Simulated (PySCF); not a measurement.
# CH2=CHCHFCH3 (C₄H₇F): NMR shifts and spin-spin couplings

What NMR shifts and spin-spin couplings should CH2=CHCHFCH3 (C₄H₇F) (`C=C[C@H](C)F`) show?

Computed with PySCF 2.14.0, with density-fitted response routines of our own, on a single molecule in the gas phase. Atoms are numbered from 0 throughout.

**The experiment to reproduce.**

G. Saielli, R. Bini, A. Bagno, Computational 19F NMR. 2. Organic compounds, RSC Adv. 2014, ESI (exp. from Berger-Braun-Kalinowski 1994 and Everett 1995) reports: 19F shift of F4 against CFCl3 (phase not stated) -171.6 ppm.

The results are compared with them further down.

## (1) Starting geometry

12 atoms, charge 0, multiplicity 1; geometry from: GFN2-xTB.

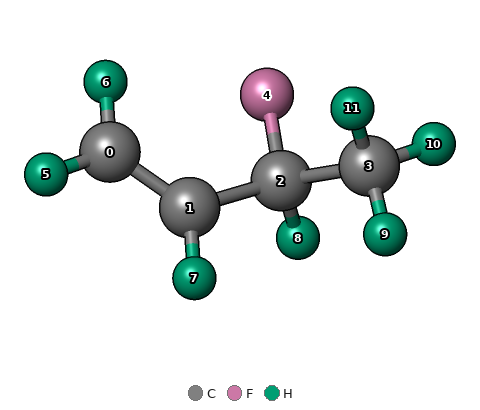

As it starts; carbon grey, fluorine pink, hydrogen teal, atoms numbered.

## (2) Shielding tensors: PBE0/pcSseg-1

Job settings and geometry (Å):

```
{"job": {"kind": "nmr", "xc": "PBE0", "basis": "pcSseg-1"}, "charge": 0, "multiplicity": 1}
C      1.922034     0.397230    -0.076943
C      0.873950    -0.375582    -0.286264
C     -0.381720    -0.353004     0.535189
C     -1.580651     0.121454    -0.281447
F     -0.234254     0.482246     1.627419
H      2.796914     0.348077    -0.701696
H      1.943968     1.103903     0.735478
H      0.847015    -1.088626    -1.098633
H     -0.576056    -1.351993     0.953999
H     -1.759307    -0.561206    -1.106693
H     -2.465910     0.160615     0.348295
H     -1.384783     1.116200    -0.674730
```

Method: GIAO PBE0/pcSseg-1 NMR shielding, non-relativistic, gas phase.

Standard output:

```text
coarse grid: 9776 points
cycle   1  E = -256.0457586727  dE =  4.309e-01  |g| = 5.279e-01  |ddm| = 2.854e+00
cycle   2  E = -256.0176885955  dE =  2.807e-02  |g| = 6.973e-01  |ddm| = 8.803e-01
cycle   3  E = -256.0994000145  dE = -8.171e-02  |g| = 8.456e-02  |ddm| = 5.235e-01
cycle   4  E = -256.1007670157  dE = -1.367e-03  |g| = 3.018e-02  |ddm| = 7.933e-02
cycle   5  E = -256.1009671745  dE = -2.002e-04  |g| = 9.722e-03  |ddm| = 2.755e-02
cycle   6  E = -256.1009882474  dE = -2.107e-05  |g| = 2.510e-03  |ddm| = 8.173e-03
cycle   7  E = -256.1009896669  dE = -1.419e-06  |g| = 2.856e-04  |ddm| = 1.975e-03
final grid: 94040 points
cycle   8  E = -256.1388037928  dE = -3.070e-05  |g| = 7.214e-03  |ddm| = 2.225e-02
cycle   9  E = -256.1387992517  dE =  4.541e-06  |g| = 8.914e-03  |ddm| = 1.181e-02
cycle  10  E = -256.1388162667  dE = -1.702e-05  |g| = 1.277e-03  |ddm| = 6.432e-03
cycle  11  E = -256.1388165528  dE = -2.862e-07  |g| = 2.267e-04  |ddm| = 1.022e-03
cycle  12  E = -256.1388165621  dE = -9.208e-09  |g| = 1.135e-04  |ddm| = 2.292e-04
cycle  13  E = -256.1388165650  dE = -2.966e-09  |g| = 1.578e-05  |ddm| = 8.951e-05
cycle  14  E = -256.1388165651  dE = -5.093e-11  |g| = 3.078e-06  |ddm| = 1.672e-05
converged SCF energy = -256.1388165651

GIAO shielding tensors (ppm)
atom      isotropic    diamagn.    paramagn.     s11        s22        s33       span
  0 C       67.956     253.085    -185.129    -46.524     71.034    179.359    225.884
  1 C       39.763     259.412    -219.649    -81.430     55.549    145.171    226.601
  2 C       93.939     240.675    -146.736     62.309     78.992    140.516     78.207
  3 C      162.346     249.336     -86.989    147.611    154.950    184.478     36.867
  4 F      388.949     475.021     -86.072    367.223    379.185    420.440     53.217
  5 H       26.179      29.341      -3.161     23.477     25.591     29.469      5.992
  6 H       25.854      31.180      -5.326     22.725     24.556     30.281      7.556
  7 H       25.664      32.133      -6.468     23.662     25.171     28.159      4.498
  8 H       26.347      29.402      -3.055     23.450     25.613     29.978      6.527
  9 H       30.609      30.081       0.528     26.903     28.505     36.420      9.517
 10 H       29.986      29.104       0.882     26.324     27.666     35.967      9.643
 11 H       30.398      30.342       0.056     27.306     29.098     34.791      7.485
```

Wall time 9.9 s (1 thread, shared host).

The references, computed at this level on geometries of the same kind, shield at (ppm): 1H TMS 31.72, 13C TMS 186.9, 19F CFCl3 170.9. Their shielding less the atom's gives the shift. The references are single molecules in the gas phase, so shifts against H2O, NH3, PH3, H3PO4 or CFCl3 are not on the usual liquid scales and can be off by tens of ppm. Atoms listed in one row are averaged.

```tsv
atoms	environment	σ (ppm)	δ (ppm)	δ scaled to CDCl3	measured
C1	alkene CH	39.8	147.2	141.7	–
C0	terminal =CH2 carbon	68.0	119.0	114.2	–
C2	allylic sp3 CH bonded to F	93.9	93.0	88.8	–
C3	methyl carbon	162.3	24.6	22.1	–
H7	hydrogen on an alkene CH	25.66	6.05	5.81	–
H6	hydrogen on a terminal =CH2 carbon	25.85	5.86	5.63	–
H5	hydrogen on a terminal =CH2 carbon	26.18	5.54	5.33	–
H8	hydrogen on an allylic sp3 CH bonded to F	26.35	5.37	5.17	–
H9, H10, H11	hydrogen on a methyl carbon	30.33	1.39	1.41	–
F4	fluorine on an sp3 carbon	388.9	-218.0	–	-171.6
```

The scaled column applies a straight-line fit of computed shieldings to shifts measured in CDCl3, and one for carbons that bear F (root-mean-square error 0.16 ppm for H, 1.9 ppm for C).

Sources of the measured values: G. Saielli, R. Bini, A. Bagno, Computational 19F NMR. 2. Organic compounds, RSC Adv. 2014, ESI (exp. from Berger-Braun-Kalinowski 1994 and Everett 1995), against CFCl3.

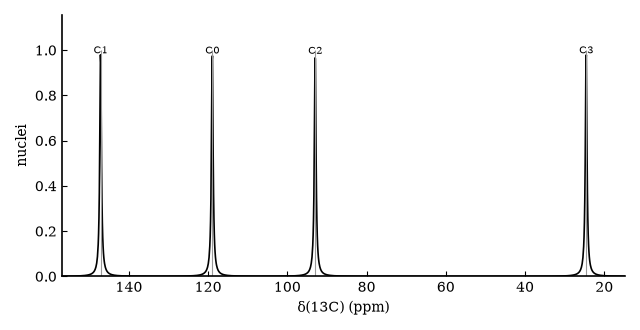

13C lines at the computed shifts, without couplings. Lines are broadened to a width of 0.49 ppm (Lorentzian).

The run also stored atomic charges by several schemes (e):

```tsv
atoms	Mulliken	IAO	Hirshfeld	ESP fit
C0	-0.13	-0.31	-0.10	-0.40
C1	-0.28	-0.16	-0.05	-0.29
C2	0.19	0.19	0.07	0.54
C3	-0.27	-0.43	-0.13	-0.47
F4	-0.34	-0.33	-0.11	-0.29
```

Hirshfeld charges:

```tsv
atom	value (e)
C0	-0.10
C1	-0.05
C2	0.07
C3	-0.13
F4	-0.11
H5	0.05
H6	0.04
H7	0.05
H8	0.04
H9	0.05
H10	0.05
H11	0.04
```

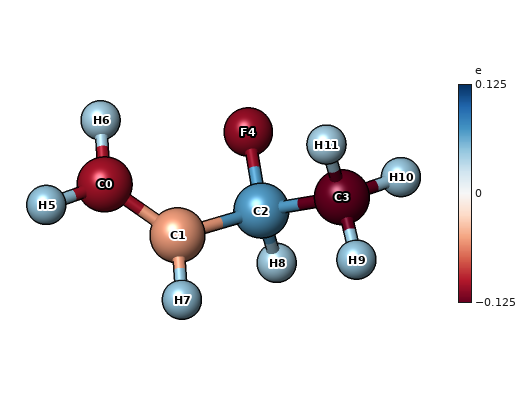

Hirshfeld charges, as colours on the atoms.

Mayer bond orders: C0–C1 1.99, C1–C2 1.00, C2–C3 1.03, C2–F4 0.89.

## (3) Indirect couplings: B3LYP/pcJ-1

Settings changed since step 2:

```diff
@@ -1,2 +1,2 @@
-{"job": {"kind": "nmr", "xc": "PBE0", "basis": "pcSseg-1"}, "charge": 0, "multiplicity": 1}
+{"job": {"kind": "j", "xc": "B3LYP", "basis": "pcJ-1"}, "charge": 0, "multiplicity": 1}
 C      1.922034     0.397230    -0.076943
```

Level: B3LYP/pcJ-1 indirect spin-spin coupling, non-relativistic, gas phase.

Standard output:

```text
coarse grid: 9776 points
cycle   1  E = -256.3620693595  dE =  3.729e-01  |g| = 5.861e-01  |ddm| = 2.606e+00
cycle   2  E = -256.3153328080  dE =  4.674e-02  |g| = 8.161e-01  |ddm| = 1.006e+00
cycle   3  E = -256.4262409920  dE = -1.109e-01  |g| = 1.035e-01  |ddm| = 6.078e-01
cycle   4  E = -256.4280419365  dE = -1.801e-03  |g| = 4.476e-02  |ddm| = 9.810e-02
cycle   5  E = -256.4284712738  dE = -4.293e-04  |g| = 1.288e-02  |ddm| = 3.740e-02
cycle   6  E = -256.4285074529  dE = -3.618e-05  |g| = 3.437e-03  |ddm| = 1.030e-02
cycle   7  E = -256.4285100522  dE = -2.599e-06  |g| = 4.055e-04  |ddm| = 2.562e-03
final grid: 94040 points
cycle   8  E = -256.4732759054  dE = -1.118e-04  |g| = 6.537e-03  |ddm| = 1.717e-02
cycle   9  E = -256.4732694881  dE =  6.417e-06  |g| = 8.913e-03  |ddm| = 1.013e-02
cycle  10  E = -256.4732847364  dE = -1.525e-05  |g| = 1.107e-03  |ddm| = 5.995e-03
cycle  11  E = -256.4732848910  dE = -1.546e-07  |g| = 5.438e-04  |ddm| = 1.093e-03
cycle  12  E = -256.4732849473  dE = -5.634e-08  |g| = 1.531e-04  |ddm| = 4.080e-04
cycle  13  E = -256.4732849530  dE = -5.694e-09  |g| = 1.413e-05  |ddm| = 1.161e-04
cycle  14  E = -256.4732849531  dE = -3.604e-11  |g| = 4.615e-06  |ddm| = 1.214e-05
converged SCF energy = -256.4732849531

Indirect spin-spin couplings (Hz)
  i      j    bonds     total        FC       PSO       DSO        SD
  0 C    1 C    1     80.652    90.307    -9.817     0.161         -
  0 C    2 C    2     -1.900    -1.597    -0.278    -0.025         -
  0 C    3 C    3      2.587     2.517     0.128    -0.058         -
  0 C    4 F    3     13.109    15.103    -1.894     0.011    -0.110
  0 C    5 H    1    164.981   163.950     0.452     0.579         -
  0 C    6 H    1    165.972   165.052     0.260     0.660         -
  0 C    7 H    2     -0.926     0.824    -1.196    -0.554         -
  0 C    8 H    3      4.518     4.613     0.320    -0.416         -
  0 C    9 H    4      0.426     0.433     0.272    -0.279         -
  0 C   10 H    4      1.313     1.328     0.359    -0.374         -
  0 C   11 H    4     -0.273    -0.267     0.026    -0.032         -
  1 C    2 C    1     47.734    49.282    -1.822     0.274         -
  1 C    3 C    2      0.031     0.221    -0.208     0.019         -
  1 C    4 F    2     14.592    17.391    -3.305    -0.043     0.548
  1 C    5 H    2     -0.097     1.708    -1.286    -0.518         -
  1 C    6 H    2     -2.940    -0.978    -1.502    -0.460         -
  1 C    7 H    1    159.370   158.229     0.269     0.871         -
  1 C    8 H    2     -2.741    -2.604    -0.080    -0.057         -
  1 C    9 H    3      0.964     0.987    -0.088     0.065         -
  1 C   10 H    3      8.498     8.524     0.405    -0.432         -
  1 C   11 H    3      3.168     3.124    -0.050     0.094         -
  2 C    3 C    1     38.519    39.185    -0.903     0.237         -
  2 C    4 F    1   -229.589  -274.927    22.611     0.836    21.891
  2 C    5 H    3     10.607    10.695     0.355    -0.442         -
  2 C    6 H    3      7.311     7.374    -0.040    -0.022         -
  2 C    7 H    2     12.392    12.523    -0.080    -0.051         -
  2 C    8 H    1    155.459   154.754    -0.496     1.201         -
  2 C    9 H    2      1.837     1.787     0.064    -0.014         -
  2 C   10 H    2     -5.805    -5.675    -0.080    -0.050         -
  2 C   11 H    2     -6.732    -6.629    -0.076    -0.026         -
  3 C    4 F    2     22.257    23.739    -2.044    -0.075     0.638
  3 C    5 H    4     -1.863    -1.857     0.291    -0.297         -
  3 C    6 H    4     -1.798    -1.779     0.185    -0.204         -
  3 C    7 H    3      1.303     1.296     0.042    -0.035         -
  3 C    8 H    2     -2.086    -1.973     0.049    -0.162         -
  3 C    9 H    1    130.436   128.572     1.202     0.662         -
  3 C   10 H    1    135.533   133.797     1.065     0.672         -
  3 C   11 H    1    137.297   135.608     0.992     0.697         -
  4 F    5 H    4      3.708     4.151     1.151    -1.457    -0.136
  4 F    6 H    4      2.018     2.539    -1.733     1.238    -0.026
  4 F    7 H    3     21.167    22.916     0.481    -2.120    -0.111
  4 F    8 H    2     55.296    51.212     8.684    -0.918    -3.681
  4 F    9 H    3     49.814    51.166     0.939    -2.096    -0.195
  4 F   10 H    3      7.695     6.783     1.478    -0.144    -0.422
  4 F   11 H    3      9.135     8.338     1.456    -0.272    -0.387
  5 H    6 H    2      0.069    -0.180     3.744    -3.495         -
  5 H    7 H    3     12.472    12.930     0.286    -0.743         -
  5 H    8 H    4     -2.564    -2.442     1.567    -1.688         -
  6 H    7 H    3     18.315    18.865     2.744    -3.294         -
  6 H    8 H    4     -2.808    -2.630     1.309    -1.487         -
  6 H   10 H    5     -0.396    -0.281     1.025    -1.141         -
  7 H    8 H    3      2.774     2.771     0.339    -0.335         -
  7 H    9 H    4      0.607     0.573    -1.007     1.042         -
  7 H   11 H    4     -0.209    -0.146     0.569    -0.631         -
  8 H    9 H    3      2.042     2.089     0.335    -0.382         -
  8 H   10 H    3      4.980     5.060     0.287    -0.367         -
  8 H   11 H    3     13.721    13.851     2.745    -2.874         -
  9 H   10 H    2    -14.019   -14.144     2.832    -2.707         -
  9 H   11 H    2    -14.105   -14.226     2.754    -2.633         -
 10 H   11 H    2    -12.524   -12.634     2.673    -2.563         -
```

Wall time 43 s (1 thread, shared host).

Couplings of 1 Hz or more, nine at most for each number of bonds, with means over like pairs (isotopes 13C, 19F, 1H):

```tsv
pair	bonds	J (Hz)	Fermi contact (Hz)	dihedral (°)
C2–F4	1	-229.6	-274.9	–
C0–H6	1	166.0	165.1	–
C0–H5	1	165.0	163.9	–
C1–H7	1	159.4	158.2	–
C2–H8	1	155.5	154.8	–
C3–H9	1	134.4	132.7	–
C0–C1	1	80.7	90.3	–
C1–C2	1	47.7	49.3	–
C2–C3	1	38.5	39.2	–
F4–H8	2	55.3	51.2	–
C3–F4	2	22.3	23.7	–
C1–F4	2	14.6	17.4	–
H9–H10	2	-13.5	-13.7	–
C2–H7	2	12.4	12.5	–
C2–H9	2	-3.6	-3.5	–
C1–H6	2	-2.9	-1.0	–
C1–H8	2	-2.7	-2.6	–
C3–H8	2	-2.1	-2.0	–
F4–H9	3	22.2	22.1	–
F4–H7	3	21.2	22.9	174
H6–H7	3	18.3	18.9	-180
C0–F4	3	13.1	15.1	-7
H5–H7	3	12.5	12.9	0
C2–H5	3	10.6	10.7	-179
C2–H6	3	7.3	7.4	1
H8–H9	3	6.9	7.0	–
C0–H8	3	4.5	4.6	-123
F4–H5	4	3.7	4.2	–
H6–H8	4	-2.8	-2.6	–
H5–H8	4	-2.6	-2.4	–
F4–H6	4	2.0	2.5	–
C3–H5	4	-1.9	-1.9	–
C3–H6	4	-1.8	-1.8	–
```

The spin-dipole term was solved for some atoms only; pairs without it lack that part.

Joined with the shifts from before (PBE0/pcSseg-1, unscaled), the couplings predict the line list below for 600 MHz.

1H NMR δ 6.05 (m, 1H), 5.86 (ddd, J = 18.3, 2.8, 2.0 Hz, 1H), 5.54 (ddd, J = 12.5, 3.7, 2.6 Hz, 1H), 5.37 (dqq, J = 55.3, 6.9, 2.7 Hz, 1H), 1.39 (dd, J = 22.2, 6.9 Hz, 3H).

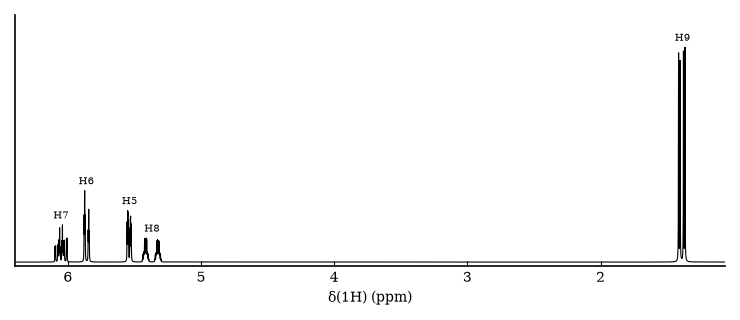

Simulated proton spectrum at 600 MHz, by exact diagonalisation of each spin system; lines 1.2 Hz wide, exchangeable protons uncoupled.

## (4) Summary of results

| quantity | value |
| --- | --- |
| 13C shifts against TMS (PBE0/pcSseg-1) | 147.2, 119.0, 93.0, 24.6 ppm |
| 1H shifts against TMS (PBE0/pcSseg-1, means over atoms taken as alike) | 6.05, 5.86, 5.54, 5.37, 1.39 ppm |
| 19F shifts against CFCl3 (PBE0/pcSseg-1) | -218.0 ppm |
| measured, and computed on the same scale | F4 δ -171.6, -218.0 ppm |
| largest coupling of the table (B3LYP/pcJ-1) | 1J(C,F) C2–F4, -229.6 Hz |

What this shows: C1 (alkene CH) lies farthest downfield among carbon, at 147.2 ppm; an sp2 carbon of a C=C bond. H7 (hydrogen on an alkene CH) lies farthest downfield among hydrogen, at 6.05 ppm; a vinylic proton, deshielded by the sp2 carbon and the C=C anisotropy. The one measured 19F shift is missed by -46.4 ppm (computed less measured, unscaled). Vibration, temperature and solvent are missing from the calculation, and it holds one conformer, so part of the miss against the measured shifts is not the functional's. Of the pairs tabulated at B3LYP/pcJ-1, C2–F4 couples most strongly (-229.6 Hz; Fermi contact -274.9 Hz). Couplings across rotatable bonds belong to this one conformer; where others are populated, the observed values are averages.
